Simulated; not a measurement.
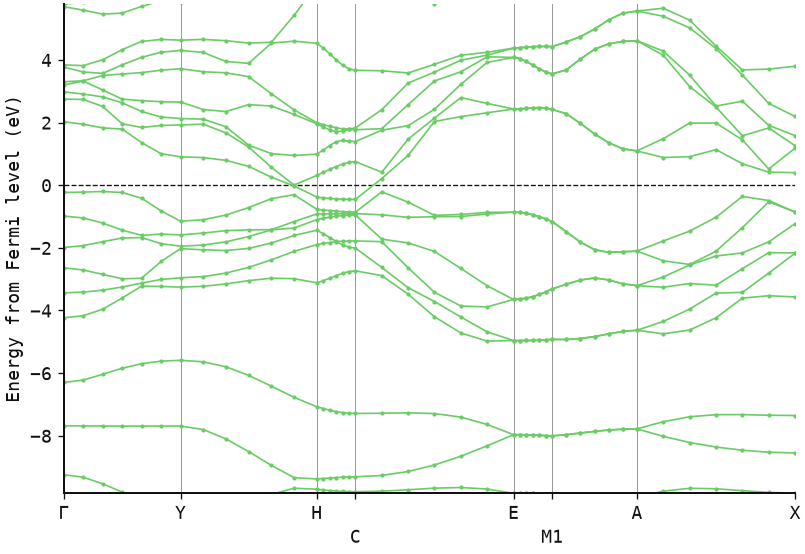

Band structure. Energies are counted from the Fermi level. The path runs straight from each named point to the next. The path has few k points, so lines between them are rough.

Structure: Sb, space group P2_1/m (No. 11), 4 atoms in the cell, strain z fixed volume of −0.04; a = 4.62 Å, b = 4.51 Å, c = 6.26 Å, α = 90.00°, β = 102.44°, γ = 90.00°.

Method: PBEsol, all-electron LAPW, no spin polarisation, no spin-orbit coupling, 6×6×4 k mesh, Fermi-Dirac smearing of 0.05 eV.

### Does this material conduct, going by its bands?

A metal: bands cross the Fermi level along this path.

### Which levels at X lie nearest to the Fermi level?

At X the nearest levels lie 0.86 eV below and 0.40 eV above the Fermi level.

Spin-orbit coupling is left out, which matters for Sb. This isn't the form of Sb at room conditions, which is rhombohedral. Bands are joined in order of energy, so crossings between the computed points show as kinks or gaps. In reduced coordinates of the cell that was run, Y is (0, 0, 0.5), H is (−0.441, 0, 0.629), C is (−0.5, 0, 0.5), E is (−0.5, 0.5, 0.5), M1 is (−0.559, 0.5, 0.371), A is (−0.5, 0.5, 0) and X is (−0.5, 0, 0).

Timing: the PBEsol band structure behind this (4 atoms in its input) took 34 s on 2 threads of AMD EPYC 7R43 (Zen 3), with a peak memory of 0.62 GiB. The command was `dft run input.yaml --threads 2 --pin off --max-ram 8192MiB --backend cpu --events-out ev --progress --plain --runs-dir out`. The host was shared with other jobs. The program was a development build.
